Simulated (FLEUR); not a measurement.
# EuS: which magnetic order is lowest, part 2 of 3

A self-consistent run ends on one state, which hangs on the start. Several orders of EuS are started in FLEUR and their energies compared.

FLEUR MaX-R8.1; LDA (VWN) with U = 6.7 eV, J = 0.7 eV on Eu f; all-electron FLAPW, Dirac cores, scalar-relativistic bands.

So far, largest spin moment in the muffin-tin sphere (μB): step 2 (start 1: ferro +) 6.94.

The database entry behind the starting cell differs from later determinations by our own check (0.1 to 0.3 % short, probably kX units), so it need not match the best structure at ambient conditions.

## 3. Run 2 (antiferro q=(0,1/2,1/2) +-)

Reversing part of the moments tests the sign of the couplings between them.

The cell is doubled to 4 atoms to hold this order. The mesh is halved along the doubled vector, so that both cells sample the same points. The k list default-1 (kpts.xml, not shown) is a Γ-centred 6×3×6 mesh.

inp.xml

```
<?xml version="1.0" encoding="UTF-8" standalone="no"?>
<fleurInput fleurInputVersion="0.39">
   <comment>
      EuS
   </comment>
   <calculationSetup>
      <cutoffs Kmax="3.6" Gmax="10.8" GmaxXC="10.8" numbands="0"/>
      <scfLoop itmax="130" minDistance="0.0001" maxIterBroyd="15" imix="Anderson" alpha="0.05" precondParam="0.0" spinf="2.0" sdNocoIR="T"/>
      <coreElectrons ctail="T" frcor="F" kcrel="0" coretail_lmax="0"/>
      <xcFunctional name="vwn" relativisticCorrections="F"/>
      <magnetism jspins="2"/>
      <soc l_soc="F" theta="0.0" phi="0.0" spav="F"/>
      <expertModes spex="0" secvar="F"/>
      <geometryOptimization l_f="F" forcealpha="1.0" forcemix="BFGS" epsdisp="0.00001" epsforce="0.00001"/>
      <ldaU l_linMix="F" mixParam="0.05" spinf="1.0"/>
   </calculationSetup>
   <cell>
      <bzIntegration valenceElectrons="46.0" mode="hist" fermiSmearingEnergy="0.00110248">
         <kPointListSelection listName="default-1"/>
         <xi:include xmlns:xi="http://www.w3.org/2001/XInclude" href="kpts.xml"> </xi:include>
      </bzIntegration>
      <xi:include xmlns:xi="http://www.w3.org/2001/XInclude" href="sym.xml"> </xi:include>
      <bulkLattice scale="1.0">
         <bravaisMatrix>
            <row-1>    0.0000000000000000     5.6285492621210995     5.6285492621210995</row-1>
            <row-2>   11.2570985242421990     0.0000000000000000    11.2570985242421990</row-2>
            <row-3>   11.2570985242421990     5.6285492621210995     5.6285492621210995</row-3>
         </bravaisMatrix>
      </bulkLattice>
   </cell>
   <atomSpecies>
      <species name="Europium (7.000" element="Eu" atomicNumber="63">
         <mtSphere radius="2.8" gridPoints="925" logIncrement="0.014"/>
         <atomicCutoffs lmax="10" lnonsphr="8"/>
         <electronConfig flipSpins="F">
            <coreConfig>(1s1/2) (2s1/2) (2p1/2) (2p3/2) (3s1/2) (3p1/2) (3p3/2) (4s1/2) (3d3/2) (3d5/2) (4p1/2) (4p3/2) (4d3/2) (4d5/2)</coreConfig>
            <valenceConfig>(5s1/2) (5p1/2) (5p3/2) (6s1/2) (4f5/2) (4f7/2)</valenceConfig>
            <stateOccupation state="(4f5/2)" spinUp="3.0" spinDown="0.0"/>
            <stateOccupation state="(4f7/2)" spinUp="4.0" spinDown="0.0"/>
         </electronConfig>
         <energyParameters s="6" p="6" d="5" f="4"/>
         <ldaU l="3" U="6.7" J="0.7" l_amf="F"/>
         <lo type="SCLO" l="0" n="5" eDeriv="0"/>
         <lo type="SCLO" l="1" n="5" eDeriv="0"/>
      </species>
      <species name="Europium (-7.000" element="Eu" atomicNumber="63">
         <mtSphere radius="2.8" gridPoints="925" logIncrement="0.014"/>
         <atomicCutoffs lmax="10" lnonsphr="8"/>
         <electronConfig flipSpins="F">
            <coreConfig>(1s1/2) (2s1/2) (2p1/2) (2p3/2) (3s1/2) (3p1/2) (3p3/2) (4s1/2) (3d3/2) (3d5/2) (4p1/2) (4p3/2) (4d3/2) (4d5/2)</coreConfig>
            <valenceConfig>(5s1/2) (5p1/2) (5p3/2) (6s1/2) (4f5/2) (4f7/2)</valenceConfig>
            <stateOccupation state="(4f5/2)" spinUp="0.0" spinDown="3.0"/>
            <stateOccupation state="(4f7/2)" spinUp="0.0" spinDown="4.0"/>
         </electronConfig>
         <energyParameters s="6" p="6" d="5" f="4"/>
         <ldaU l="3" U="6.7" J="0.7" l_amf="F"/>
         <lo type="SCLO" l="0" n="5" eDeriv="0"/>
         <lo type="SCLO" l="1" n="5" eDeriv="0"/>
      </species>
      <species name="Sulfur (S)" element="S" atomicNumber="16">
         <mtSphere radius="2.17" gridPoints="717" logIncrement="0.016"/>
         <atomicCutoffs lmax="8" lnonsphr="6"/>
         <electronConfig flipSpins="F">
            <coreConfig>(1s1/2) (2s1/2) (2p1/2) (2p3/2)</coreConfig>
            <valenceConfig>(3s1/2) (3p1/2) (3p3/2)</valenceConfig>
            <stateOccupation state="(3p1/2)" spinUp="0.666667" spinDown="0.666667"/>
            <stateOccupation state="(3p3/2)" spinUp="1.333333" spinDown="1.333333"/>
         </electronConfig>
         <energyParameters s="3" p="3" d="3" f="4"/>
      </species>
   </atomSpecies>
   <atomGroups>
      <atomGroup species="Europium (7.000">
         <relPos label="                   1">.0000000000 .0000000000 .0000000000</relPos>
         <force calculate="T" relaxXYZ="TTT"/>
      </atomGroup>
      <atomGroup species="Europium (-7.000">
         <relPos label="                   2">.0000000000 1.000/2.000 .0000000000</relPos>
         <force calculate="T" relaxXYZ="TTT"/>
      </atomGroup>
      <atomGroup species="Sulfur (S)">
         <relPos label="                   3">1.000/2.000 .0000000000 1.000/2.000</relPos>
         <force calculate="T" relaxXYZ="TTT"/>
      </atomGroup>
      <atomGroup species="Sulfur (S)">
         <relPos label="                   4">1.000/2.000 1.000/2.000 1.000/2.000</relPos>
         <force calculate="T" relaxXYZ="TTT"/>
      </atomGroup>
   </atomGroups>
   <output dos="F" band="F" slice="F">
      <bandDOS minEnergy="-.5*Htr" maxEnergy="0.5*Htr" sigma="0.015" storeEVData="T"/>
      <plotting iplot="0" polar="F">
         <plot TwoD="T" vec1="  1.0  0.0  0.0" vec2="  0.0  1.0  0.0" vec3="  0.0  0.0  1.0" zero="  0.0  0.0  0.0" file="plot"/>
      </plotting>
      <moessbauerParams electricFieldGradient="F" isomerShift="F" coreHyperfine="F" valenceHyperfine="F"/>
   </output>
</fleurInput>
```

crystal.txt

```
EuS
&input film=F cartesian=F /
0.00000000000  2.97850000000  2.97850000000
5.95700000000  0.00000000000  5.95700000000
5.95700000000  2.97850000000  2.97850000000
1.8897261246
1.0 1.0 1.0

4
63 0.00000000000  0.00000000000  0.00000000000 : 7.000
63 0.00000000000  0.50000000000  0.00000000000 : -7.000
16 0.50000000000  0.00000000000  0.50000000000
16 0.50000000000  0.50000000000  0.50000000000

&kpt div1=6 div2=3 div3=6 gamma=T /
```

Run with:

```
$ OMP_NUM_THREADS=1 inpgen -f crystal.txt > inpgen.log  # inp.xml is then edited as shown
$ OMP_NUM_THREADS=1 mpirun -n 4 fleur_MPI > fleur.log
```

Log:

```text
[banner, memory and clock lines left out]
Welcome to FLEUR        (www.flapw.de)
      MaX-Release 8.1          (www.max-centre.eu)

 ========== k-point set info ==========
 Selected k-point list: default-1
 k-point list type: mesh
 0 x 0 x 0
 Number of k points: 36

 ------------Calculation Setup---------------------------
 Number of PE/node        :            4
 Number of OMP-threads    :            1
 k-points in parallel     :            4
 pe's per k-point         :            1
 No of k-point loops      :            9
 Eigenvalue solver        :       lapack
 Number of basis functions:          601
 Approximate size of matrices (H+S) per k-point:         0.005 GB
 Iteration:     1   Distance:       6.61501324 me/bohr^3
 Iteration:     2   Distance:       5.85665569 me/bohr^3
 Iteration:     3   Distance:       2.85471815 me/bohr^3
 Iteration:     4   Distance:       2.05163058 me/bohr^3
 Iteration:     5   Distance:       1.36930224 me/bohr^3
 Iteration:     6   Distance:       0.32055008 me/bohr^3
 Iteration:     7   Distance:       0.28133517 me/bohr^3
 Iteration:     8   Distance:       0.02321866 me/bohr^3
 Iteration:     9   Distance:       0.02641753 me/bohr^3
 Iteration:    10   Distance:       0.00496229 me/bohr^3
 Iteration:    11   Distance:       0.00170502 me/bohr^3
 Iteration:    12   Distance:       0.00087949 me/bohr^3
 Iteration:    13   Distance:       0.00023296 me/bohr^3
 Iteration:    14   Distance:       0.00020312 me/bohr^3
 Iteration:    15   Distance:       0.00001780 me/bohr^3

 ********************************************************************
 Run finished successfully
 Stop message:
   all done
 ********************************************************************

--- out.xml (last complete iteration) ---
<iteration numberForCurrentRun="   15" overallNumber="   15">
         [... left out ...]
         <bandgap value="0.9321815871" units="eV"/>
         <sumValenceSingleParticleEnergies value="-6.2235365604" units="Htr"/>
         <FermiEnergy value="0.2118318409" units="Htr"/>
         <valenceDensity>
            <mtCharges spin="1">
               <mtCharge atomType="1" total="11.0496057" s="1.0431519" p="2.9348547" d="0.1831665" f="6.8853836"/>
               <mtCharge atomType="2" total="4.1176598" s="1.0361055" p="2.9063929" d="0.1526806" f="0.0194470"/>
               <mtCharge atomType="3" total="2.2347726" s="0.7500419" p="1.4781975" d="0.0056323" f="0.0007156"/>
               <mtCharge atomType="4" total="2.2148336" s="0.7480329" p="1.4583853" d="0.0073049" f="0.0008804"/>
            </mtCharges>
            <mtCharges spin="2">
               <mtCharge atomType="1" total="4.1176598" s="1.0361055" p="2.9063929" d="0.1526806" f="0.0194470"/>
               <mtCharge atomType="2" total="11.0496057" s="1.0431519" p="2.9348547" d="0.1831665" f="6.8853836"/>
               <mtCharge atomType="3" total="2.2148336" s="0.7480329" p="1.4583853" d="0.0073049" f="0.0008804"/>
               <mtCharge atomType="4" total="2.2347726" s="0.7500419" p="1.4781975" d="0.0056323" f="0.0007156"/>
            </mtCharges>
            <spinDependentCharge spin="1" total="23.0000000" interstitial="3.3831283" mtSpheres="19.6168717"/>
            <spinDependentCharge spin="2" total="23.0000000" interstitial="3.3831283" mtSpheres="19.6168717"/>
            <totalCharge value="46.0000000000"/>
         </valenceDensity>
         [... left out ...]
         <magneticMomentsInMTSpheres units="muBohr">
            <globalMagMoment atomType="1" vec="0.00000   0.00000   6.93195"/>
            <localMagMoment atomType="1" vec="0.00000   0.00000   6.93195"/>
            <globalMagMoment atomType="2" vec="0.00000   0.00000  -6.93195"/>
            <localMagMoment atomType="2" vec="0.00000   0.00000  -6.93195"/>
            <globalMagMoment atomType="3" vec="0.00000   0.00000   0.01994"/>
            <localMagMoment atomType="3" vec="0.00000   0.00000   0.01994"/>
            <globalMagMoment atomType="4" vec="0.00000   0.00000  -0.01994"/>
            <localMagMoment atomType="4" vec="0.00000   0.00000  -0.01994"/>
         </magneticMomentsInMTSpheres>
         [... left out ...]
         <totalEnergy value="   -22486.5560169983" units="Htr">
            <sumOfEigenvalues value="   -13783.9276034198">
               <coreElectrons value="-13777.7040668594"/>
               <valenceElectrons value="-6.2235365604"/>
            </sumOfEigenvalues>
            <densityCoulombPotentialIntegral value="-37469.9330903080"/>
            <densityEffectivePotentialIntegral value="-38161.7253262526"/>
            <chargeDenXCDenIntegral value="-521.5540002294"/>
            <FockExchangeEnergyValence value="0.0000000000"/>
            <FockExchangeEnergyCore value="0.0000000000"/>
         [... left out ...]
            <dftUCorrection value="-1.4933580514"/>
            <tkbTimesEntropy value="0.0000000000"/>
            <freeEnergy value="-22486.5560169983"/>
            <extrapolationTo0K value="-22486.5560169983"/>
         </totalEnergy>
         [... left out ...]
         <ldaUDensityMatrixConvergence>
            <distance spin="1" distance="0.000000"/>
            <distance spin="2" distance="0.000000"/>
         </ldaUDensityMatrixConvergence>
         <densityConvergence units="me/bohr^3">
            <chargeDensity spin="1" distance="0.0000100385"/>
            <chargeDensity spin="2" distance="0.0000100385"/>
            <overallChargeDensity distance="0.0000178042"/>
            <spinDensity distance="0.0000092789"/>
         </densityConvergence>
      </iteration>
```

It took 38 s on 4 MPI ranks of Intel Xeon 6975P-C (Granite Rapids), shared host; peak memory 0.5 GiB; 2.5 min of CPU time.

Spin moment in the muffin-tin sphere by atom:

```
atom  spin moment in the muffin-tin sphere (μB)
 Eu1                                       6.93
 Eu2                                      -6.93
  S3                                       0.02
  S4                                      -0.02
```

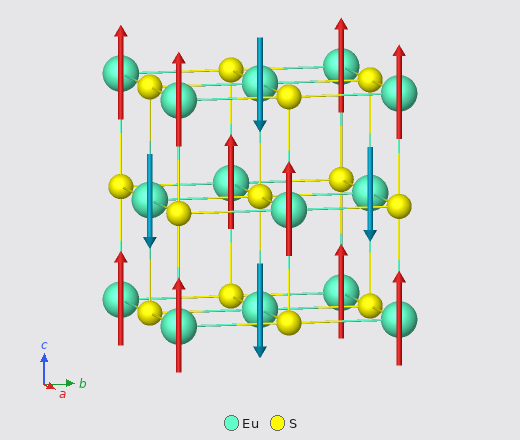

Spin moment in the muffin-tin sphere as arrows, the longest 6.93 μB. Up and down stand for the sign. Arrows give size and sign along the axis of quantisation, drawn up and down the page. The two directions have two colours. Some periodic images of atoms are drawn too.

Numbers from this step:

| Property | Result |
| --- | --- |
| free energy | -611890.3611 eV |
| program's band gap on this mesh (in a metal only a level spacing) | 0.9322 eV |
| magnetization | 0 μB |
| final state | antiferromagnetic |

It lies 5.83 meV a seeded atom over the first start, and its largest moment is 6.93 μB against 6.94 μB.

## 4. Start 3: antiferro q=(0,0,1/2) +-

Another pattern of signs weighs the neighbour shells otherwise.

This order needs a doubled cell of 4 atoms. The mesh is halved along the doubled vector, so that both cells sample the same points. The k list default-1 (kpts.xml, not shown) is a Γ-centred 6×6×3 mesh.

Changes to inp.xml since step 3:

```diff
@@ -25,4 +25,4 @@
             <row-1>    0.0000000000000000     5.6285492621210995     5.6285492621210995</row-1>
-            <row-2>   11.2570985242421990     0.0000000000000000    11.2570985242421990</row-2>
-            <row-3>   11.2570985242421990     5.6285492621210995     5.6285492621210995</row-3>
+            <row-2>    5.6285492621210995     0.0000000000000000     5.6285492621210995</row-2>
+            <row-3>   11.2570985242421990    11.2570985242421990     0.0000000000000000</row-3>
          </bravaisMatrix>
@@ -77,3 +77,3 @@
       <atomGroup species="Europium (-7.000">
-         <relPos label="                   2">.0000000000 1.000/2.000 .0000000000</relPos>
+         <relPos label="                   2">.0000000000 .0000000000 1.000/2.000</relPos>
          <force calculate="T" relaxXYZ="TTT"/>
@@ -81,7 +81,4 @@
       <atomGroup species="Sulfur (S)">
-         <relPos label="                   3">1.000/2.000 .0000000000 1.000/2.000</relPos>
-         <force calculate="T" relaxXYZ="TTT"/>
-      </atomGroup>
-      <atomGroup species="Sulfur (S)">
-         <relPos label="                   4">1.000/2.000 1.000/2.000 1.000/2.000</relPos>
+         <relPos label="                   3">1.000/2.000 1.000/2.000 1.000/4.000</relPos>
+         <relPos label="                   4">1.000/2.000 1.000/2.000 -1.000/4.000</relPos>
          <force calculate="T" relaxXYZ="TTT"/>
```

crystal.txt

```
EuS
&input film=F cartesian=F /
0.00000000000  2.97850000000  2.97850000000
2.97850000000  0.00000000000  2.97850000000
5.95700000000  5.95700000000  0.00000000000
1.8897261246
1.0 1.0 1.0

4
63 0.00000000000  0.00000000000  0.00000000000 : 7.000
63 0.00000000000  0.00000000000  0.50000000000 : -7.000
16 0.50000000000  0.50000000000  0.25000000000
16 0.50000000000  0.50000000000  0.75000000000

&kpt div1=6 div2=6 div3=3 gamma=T /
```

Log:

```text
[banner, memory and clock lines left out]
Welcome to FLEUR        (www.flapw.de)
      MaX-Release 8.1          (www.max-centre.eu)

 ========== k-point set info ==========
 Selected k-point list: default-1
 k-point list type: mesh
 0 x 0 x 0
 Number of k points: 36

 [... set-up left out ...]
 Iteration:     1   Distance:       6.60876445 me/bohr^3
 Iteration:     2   Distance:       5.85214362 me/bohr^3
 Iteration:     3   Distance:       2.85210754 me/bohr^3
 Iteration:     4   Distance:       2.04042880 me/bohr^3
 Iteration:     5   Distance:       1.36482060 me/bohr^3
[...]
[... left out ...]
            <freeEnergy value="-22486.5562847431"/>
            <extrapolationTo0K value="-22486.5562847431"/>
         </totalEnergy>
         [... left out ...]
         <ldaUDensityMatrixConvergence>
            <distance spin="1" distance="0.000000"/>
            <distance spin="2" distance="0.000000"/>
         </ldaUDensityMatrixConvergence>
         <densityConvergence units="me/bohr^3">
            <chargeDensity spin="1" distance="0.0000078739"/>
            <chargeDensity spin="2" distance="0.0000078736"/>
            <overallChargeDensity distance="0.0000124779"/>
            <spinDensity distance="0.0000096066"/>
         </densityConvergence>
      </iteration>
```

It took 33 s on 4 MPI ranks; peak memory 0.47 GiB.

Spin moment in the muffin-tin sphere by atom:

```csv
atom,spin moment in the muffin-tin sphere (μB)
Eu1,6.94
Eu2,-6.94
S3,0.00
S4,0.00
```

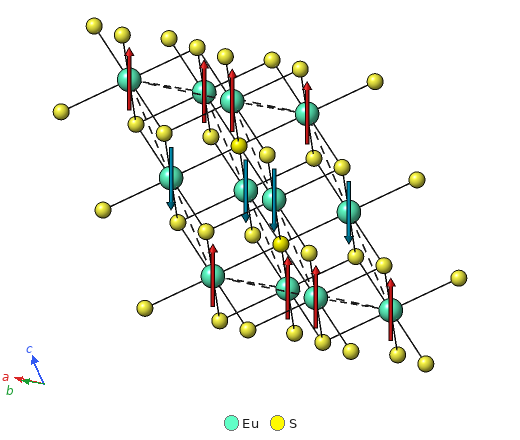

Spin moment in the muffin-tin sphere as arrows, the longest 6.94 μB. Up and down stand for the sign. Arrows give size and sign along the axis of quantisation, drawn up and down the page. The two directions have two colours. Some periodic images of atoms are drawn too.

Read from the output:

* free energy: -611890.3684 eV
* program's band gap on this mesh (in a metal only a level spacing): 1.025 eV
* magnetization: 0 μB
* final state: antiferromagnetic

It lies 2.18 meV a seeded atom over the first start, and its largest moment is 6.94 μB against 6.94 μB.

(Part 2 of 3 ends here.)

[Logs and program files are shortened in this print: banners, set-up blocks, solver, clock and traceback lines can be left out without a mark of their own.]

[Logs are printed without paths, hosts, clocks, repeated set-up lines and the standing remarks that a program may print on its own settings, such as how far it seeks lower states.]

[Hosts, paths, dates, database ids (printed as entryN), source tags and the programs' standing remarks are cut or masked in the printed files.]

[Where a cell is said to come from a database of computed structures, the database is the Materials Project.]
